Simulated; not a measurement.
# Migration path: V_S in MgSc₂S₄

An S vacancy in MgSc₂S₄ (Fd3̄m), in a supercell of 56 atoms with charge +2. A path for an S atom between two relaxed sites was found by the nudged elastic band method with five images, the highest of which climbs to the saddle (PBEsol). Points are images; the line only guides the eye.

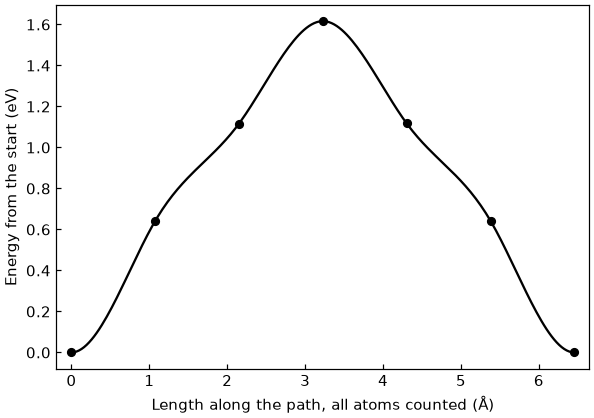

The barrier is 1.62 eV, the same both ways to within 0.01 eV. At the highest image the moving S atom is 2.38 Å from its nearest neighbour, a Sc atom, against 2.46 Å from a Mg atom at the start. With an assumed attempt frequency of 10¹³ per second, that means less than one hop in a quarter of an hour at 500 K. No image-charge correction is applied; it largely cancels along a path at fixed charge. The host's structure is taken as given; whether MgSc₂S₄ has it at room conditions isn't tested.

Values given without a source come from calculations.

The run (nudged elastic band, PBEsol, Mg8Sc16S31, 55 atoms, charge +2, k-mesh 1×1×1, cutoff 420 eV) took 20 s on 1 × NVIDIA GB200 (shared by up to 2 runs) with 32 threads of Arm Neoverse V2, shared host.
